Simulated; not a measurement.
# Formation energy of Sb_Ga in GaP

Sb on a Ga site (Sb_Ga) in GaP (F4̄3m), in a supercell of 54 atoms, by r²SCAN. Formation energies are given with chemical potentials of the pure elements. For Ga that is the Ga-rich limit. Other conditions shift all charge states alike, by an amount that depends on the compounds of Sb too. The solid line is the lowest formation energy, dotted lines continue each charge state, and the slope is the charge.

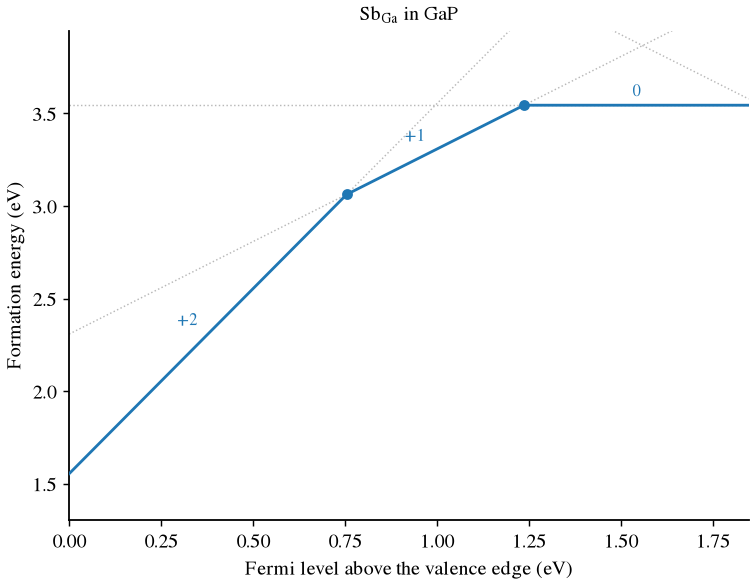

As the Fermi level rises through the gap, the lowest state goes +2 → +1 → 0. The transition levels are ε(+2/+1) = 0.75 eV and ε(+1/0) = 1.24 eV above the valence edge. ε(0/−1) lies less than 0.2 eV outside the gap, too little to rule it out inside.

```
charge state  formation energy at the valence edge (eV)  at the conduction edge (eV)
          +2                                       1.55                         5.25
          +1                                       2.31                         4.15
           0                                       3.54                         3.54
          −1                                       5.42                         3.58
```

Charge states from +2 to −1 were run. The corrections for finite cell size reach 0.92 eV. The gap is 1.85 eV in r²SCAN, as a rule still less than the measured one. The chemical potential of Sb is that of the pure element; where a compound with the host's elements holds it more firmly, the true limit is lower, which raises all these energies alike and leaves the levels alone.

Unless a measurement is named, the values are calculated.

Measured cost of this study's runs, whether or not they are used above, all on 4 threads of Arm Neoverse V2, shared host:

| run | level | formula | atoms | charge | k-mesh | cutoff | runs | wall time |
| --- | --- | --- | --- | --- | --- | --- | --- | --- |
| relaxation of atoms | r2SCAN, spin-polarised | Ga26SbP27 | 54 | -1 | 2×2×2 | 500 eV | 1 | 46 min |
| relaxation of atoms | r2SCAN | Ga26SbP27 | 54 | 0 | 2×2×2 | 500 eV | 1 | 17 min |
| relaxation of atoms | r2SCAN, spin-polarised | Ga26SbP27 | 54 | +1 | 2×2×2 | 500 eV | 1 | 18 min |
| relaxation of atoms | r2SCAN | Ga26SbP27 | 54 | +2 | 2×2×2 | 500 eV | 1 | 6.4 min |
| relaxation of atoms | r2SCAN, spin-polarised | Ga26SbP27 | 54 | 0 | 2×2×2 | 500 eV | 1 | 25 min |
| relaxation of atoms | r2SCAN | GaP | 2 | 0 | 6×6×6 | 500 eV | 1 | 2 s |
| SCF and fields at the nuclei, from a saved state | r2SCAN, spin-polarised | Ga26SbP27 | 54 | -1 | 2×2×2 | 500 eV | 1 | 2.7 min |
| SCF, from a saved state | r2SCAN | Ga26SbP27 | 54 | 0 | 2×2×2 | 500 eV | 4 | 89 s to 2.3 min each |
| SCF and fields at the nuclei, from a saved state | r2SCAN, spin-polarised | Ga26SbP27 | 54 | +1 | 2×2×2 | 500 eV | 1 | 2.8 min |
| SCF, from a saved state | r2SCAN | Ga26SbP27 | 54 | +2 | 2×2×2 | 500 eV | 1 | 76 s |
| SCF and fields at the nuclei, from a saved state | r2SCAN, spin-polarised | Ga26SbP27 | 54 | 0 | 2×2×2 | 500 eV | 1 | 3 min |
| SCF and bands | r2SCAN | GaP | 2 | 0 | 6×6×6 | 500 eV | 1 | 3.2 s |
| place-levels (post-processing) | r2SCAN | Ga26SbP27 | 54 | 0 | – | – | 1 | 0.41 s |

Each time is that of one step. Some steps read the files of earlier runs, which need not all be listed here.
